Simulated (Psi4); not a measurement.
# M06-L/def2-TZVPP run of H2CO (formaldehyde)

What is the vertical ionisation energy of H2CO (formaldehyde) at M06-L/def2-TZVPP? 

The calculation is run with Psi4 1.11.

**Experimental background.**

NIST CCCBDB quotes, for the gas: vertical ionisation energy 10.88 eV; dipole moment 2.33 D.

The runs below are set against these values where they give the same quantity.

### 1 The structure to begin with

H2CO has 4 atoms, charge 0, and is taken as a singlet. SMILES: `C=O`. Geometry: relaxed at PBE0-D4/def2-TZVP.

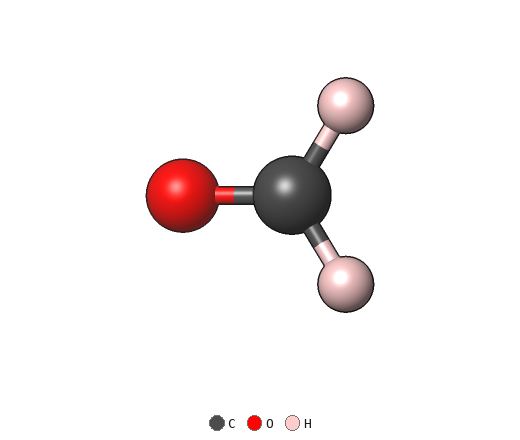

Viewed from a chosen angle; carbon dark grey, oxygen red, hydrogen pink.

### 2 The energy at M06-L/def2-TZVPP

ch2o.json

```json
{
 "schema_name": "qcschema_input",
 "schema_version": 1,
 "molecule": {
  "schema_name": "qcschema_molecule",
  "schema_version": 2,
  "symbols": ["C", "O", "H", "H"],
  "geometry": [-0.00529123, -0.0041574, -0.0062361, 1.30769048, 1.0287669, 1.51423754, -1.02952279, 1.05767971, -1.4938285, -0.27268748, -2.08228922, -0.01417295],
  "molecular_charge": 0,
  "molecular_multiplicity": 1,
  "fix_symmetry": "c1",
  "fix_com": true,
  "fix_orientation": true
 },
 "driver": "energy",
 "model": {
  "method": "m06-l",
  "basis": "def2-TZVPP"
 },
 "keywords": {
  "reference": "rks",
  "puream": true,
  "e_convergence": 1e-09,
  "d_convergence": 1e-08,
  "scf_type": "pk",
  "dft_radial_points": 99,
  "dft_spherical_points": 590,
  "scf_properties": ["MULLIKEN_CHARGES", "WIBERG_LOWDIN_INDICES", "MAYER_INDICES"]
 }
}
```

Started as:

```
psi4 --qcschema ch2o.json -n 1 --memory 1600MB
```

stdout, cut to the lines that bear on the results:

```text
[...]
  Running in c1 symmetry.
[...]
  Nuclear repulsion =   31.458073210444926
[...]
  Multiplicity = 1
[...]
  Nalpha       = 8
  Nbeta        = 8
[...]
    Number of basis functions: 90
[...]
   @RKS iter   1:  -114.39956238699489   -3.33572e-01   6.34478e-03 DIIS/ADIIS
[...]
   @RKS iter  10:  -114.53459358156536   -3.78009e-12   5.24961e-09 DIIS
[...]
    Orbital Energies [Eh]
    ---------------------
    Doubly Occupied:
       1A    -18.985346     2A    -10.144418     3A     -1.036281
       4A     -0.599825     5A     -0.458902     6A     -0.416270
       7A     -0.377390     8A     -0.236989
[...]
  @RKS Final Energy:  -114.53459358156536
   => Energetics <=
    Nuclear Repulsion Energy =             31.4580732104449261
    One-Electron Energy =                -217.8933914668156433
    Two-Electron Energy =                  86.6234808969053773
    DFT Exchange-Correlation Energy =     -14.7227562221000241
    Empirical Dispersion Energy =           0.0000000000000000
    VV10 Nonlocal Energy =                  0.0000000000000000
    Total Energy =                       -114.5345935815653604
[...]
 Multipole Moments:
 ------------------------------------------------------------------------------------
     Multipole            Electronic (a.u.)      Nuclear  (a.u.)        Total (a.u.)
 ------------------------------------------------------------------------------------
 L = 1.  Multiply by 2.5417464519 to convert [e a0] to [Debye]
 Dipole X            :         -9.6086250            9.1275662           -0.4810588
 Dipole Y            :         -7.5589792            7.1805813           -0.3783980
 Dipole Z            :        -11.1255588           10.5684823           -0.5570765
 Magnitude           :                                                    0.8276091
[...]
  Mulliken Charges: (a.u.)
   Center  Symbol    Alpha    Beta     Spin     Total
       1     C     2.93853  2.93853  0.00000  0.12293
       2     O     4.19885  4.19885  0.00000 -0.39770
       3     H     0.43130  0.43130  0.00000  0.13740
       4     H     0.43132  0.43132  0.00000  0.13736
   Total alpha =  8.00000, Total beta =  8.00000, Total charge = -0.00000
  Mayer Bond Indices:
[...]
```

The result, in JSON:

```text
{
 "driver": "energy",
 "model": {
  "method": "m06-l",
  "basis": "def2-TZVPP"
 },
 "success": true,
 "return_result": -114.53459358156536,
 "properties": {
  "calcinfo_nbasis": 90,
  "calcinfo_nmo": 90,
  "calcinfo_nalpha": 8,
  "calcinfo_nbeta": 8,
  "calcinfo_natom": 4,
  "nuclear_repulsion_energy": 31.458073210444926,
  "return_energy": -114.53459358156536,
  "scf_one_electron_energy": -217.89339146681564,
  "scf_two_electron_energy": 86.62348089690538,
  "scf_xc_energy": -14.722756222100024,
  "scf_dipole_moment": [-0.48105882559690194, -0.3783979596959792, -0.5570765058425238],
  "scf_total_energy": -114.53459358156536,
  "scf_iterations": 10
 }
}
```

It took 17 s on 1 thread of AMD EPYC 9B14 (Zen 4), shared host; peak memory 0.8 GiB.

### 3 The doublet cation at the same level

calc.py

```python
import psi4

psi4.set_memory(1600000000)
psi4.set_num_threads(1)
psi4.core.set_output_file('psi4.out', False)

m = psi4.geometry("""
1 2
C
O 1 1.195366
H 1 1.108684 2 122.0273
H 1 1.108774 3 115.9503 2 179.9965
units angstrom
symmetry c1
""")

options = {'reference': 'uks', 'puream': True, 'e_convergence': 1e-09, 'd_convergence': 1e-08, 'scf_type': 'pk', 'dft_radial_points': 99, 'dft_spherical_points': 590, 'maxiter': 100}
psi4.set_options(options)

E, wfn = psi4.energy('m06-l/def2-TZVPP', return_wfn=True)
psi4.oeprop(wfn, 'DIPOLE', 'MAYER_INDICES', 'MULLIKEN_CHARGES')
print('E =', round(E, 9))
```

Started as:

```
python calc.py
```

psi4.out, cut to the lines that bear on the results:

```text
[...]
  Running in c1 symmetry.
[...]
  Nuclear repulsion =   31.458071317381854
[...]
  Multiplicity = 2
[...]
  Nalpha       = 8
  Nbeta        = 7
[...]
    Number of basis functions: 90
[...]
   @UKS iter   1:  -114.11500674384757   -4.90165e-02   2.85455e-03 DIIS/ADIIS
[...]
   @UKS iter  11:  -114.14202029862787   -1.67546e-11   5.56171e-09 DIIS
[...]
   @S^2 Observed:                7.578462042E-01
[...]
  @UKS Final Energy:  -114.14202029862787
   => Energetics <=
    Nuclear Repulsion Energy =             31.4580713173818545
    One-Electron Energy =                -211.8819781241228952
    Two-Electron Energy =                  80.6398818320409276
    DFT Exchange-Correlation Energy =     -14.3579953239277724
    Empirical Dispersion Energy =           0.0000000000000000
    VV10 Nonlocal Energy =                  0.0000000000000000
    Total Energy =                       -114.1420202986278696
[...]
 Multipole Moments:
 ------------------------------------------------------------------------------------
     Multipole            Electronic (a.u.)      Nuclear  (a.u.)        Total (a.u.)
 ------------------------------------------------------------------------------------
 L = 1.  Multiply by 2.5417464519 to convert [e a0] to [Debye]
 Dipole X            :          0.0000341           -0.0000532           -0.0000192
 Dipole Y            :          0.0000500           -0.0001107           -0.0000606
 Dipole Z            :          0.8854811           -2.2199749           -1.3344938
 Magnitude           :                                                    1.3344938
[...]
  Mulliken Charges: (a.u.)
   Center  Symbol    Alpha    Beta     Spin     Total
       1     C     2.78625  2.81782 -0.03157  0.39593
       2     O     4.32876  3.53413  0.79463  0.13711
       3     H     0.44249  0.32404  0.11845  0.23346
       4     H     0.44250  0.32400  0.11849  0.23350
   Total alpha =  8.00000, Total beta =  7.00000, Total charge =  1.00000
  Mayer Bond Indices:
  Total Bond Index:
  Irrep: 1 Size: 4 x 4
[...]
```

The script printed:

```text
E = -114.142020299
```

Run time: 30 s. Hardware: 1 thread of AMD EPYC 9B14 (Zen 4), shared host; peak memory 0.81 GiB.

### 4 Summary of results

Level: M06-L/def2-TZVPP.

| quantity | value |
| --- | --- |
| singlet H2CO: total energy | -114.53459 Eh |
| singlet H2CO: dipole moment | 2.10 D |
| singlet H2CO: HOMO energy | -6.45 eV |
| singlet H2CO: LUMO energy | -2.12 eV |
| singlet H2CO: HOMO–LUMO gap | 4.33 eV |
| doublet cation: total energy | -114.14202 Eh |
| doublet cation: HOMO energy (highest over α and β) | -17.63 eV |
| doublet cation: LUMO energy (lowest over α and β) | -14.89 eV |
| doublet cation: ⟨S²⟩ | 0.758 |
| vertical ionisation energy (to the doublet cation) | 10.682 eV |

What this shows: Removing an electron at fixed nuclei costs 10.68 eV (246 kcal/mol). The negative HOMO energy of the first species, 6.45 eV, lies 4.23 eV below that difference. The measured vertical value is 10.88 eV (NIST CCCBDB): this level is 0.20 eV (1.8 %) too low. At M06-L/def2-TZVPP: The measured dipole moment is 2.33 D (NIST CCCBDB); the computed value is 0.23 D (10 %) too low.
